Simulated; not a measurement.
# Gold: reflectivity from infrared to ultraviolet

Gold (Au), space group Fm3̄m (No. 225), a = 4.072 Å. The response was computed with PBEsol and spin–orbit coupling, for independent particles, on a mesh of 18 × 18 × 18 k-points with the bands interpolated in between. The carriers enter as a Drude term with a damping of 0.05 eV, which is set by hand.

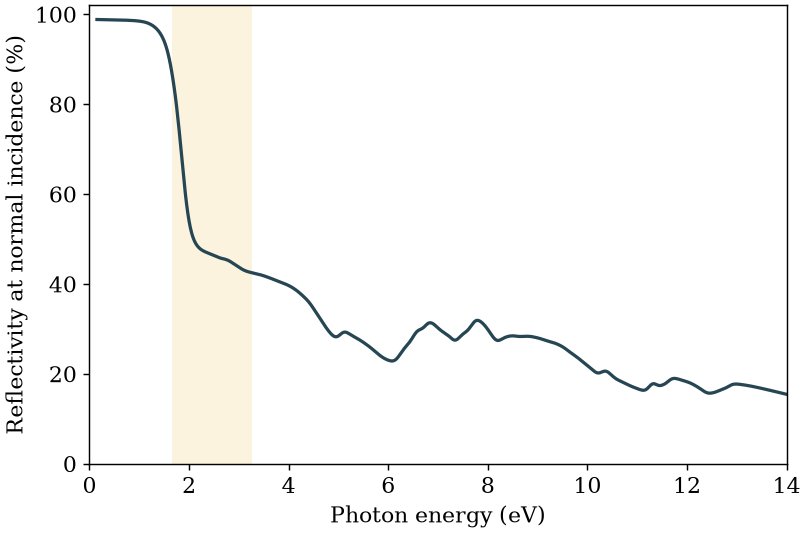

At 0.5 eV the metal reflects 99 % of the light. Within the visible range (shaded) the value runs between 43 and 87 %. Reflectivity falls under one half at 2.1 eV. The carriers alone would have a plasma energy of 8.7 eV; transitions between bands shape the curve as well. The steepest fall, near 1.9 eV, comes with transitions from the filled d bands. PBEsol puts these too close to the Fermi level, so a measured curve falls at a higher energy.

Local fields are left out.

The run (SCF, optical response and bands, PBEsol, spin-orbit, Au, 1 atom, k-mesh 12×12×12, cutoff 420 eV, dense mesh 18×18×18) took 20 s on 8 threads of Arm Neoverse V1, shared host.
